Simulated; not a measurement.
# Ta₂O₅: crystal structure

Ta₂O₅ in the orthorhombic space group Cmmm; a = 3.839 Å, b = 13.002 Å and c = 3.859 Å. This is the relaxed structure, by PBEsol.

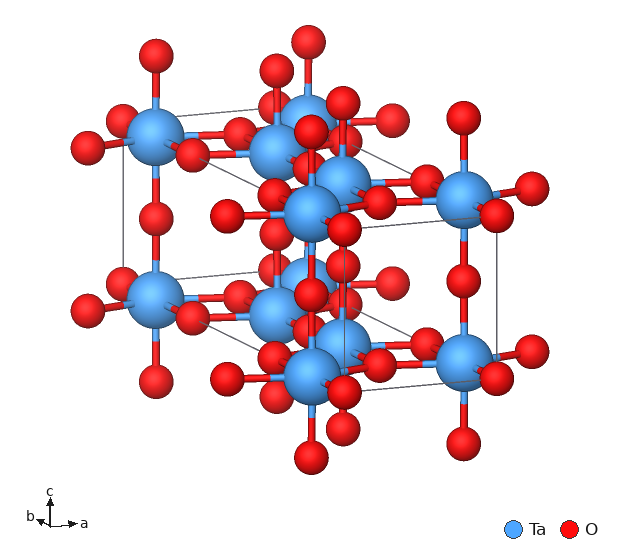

Thin lines mark the conventional cell. Atoms beyond the cell are drawn where they complete the neighbours of those inside.

Each Ta has six O neighbours, five at 1.90–1.99 Å and one at 2.20 Å. The bonds link all atoms into one three-dimensional net.

The conventional cell holds 2 formula units in 192.6 Å³, which makes a density of 7.62 g/cm³. The run says nothing on whether this crystal structure is the stable one.

Measured cost: 19 s on 8 threads of Arm Neoverse V1, shared host (cell relaxation, PBEsol, Ta2O5, 7 atoms, k-mesh 6×6×4, cutoff 600 eV).
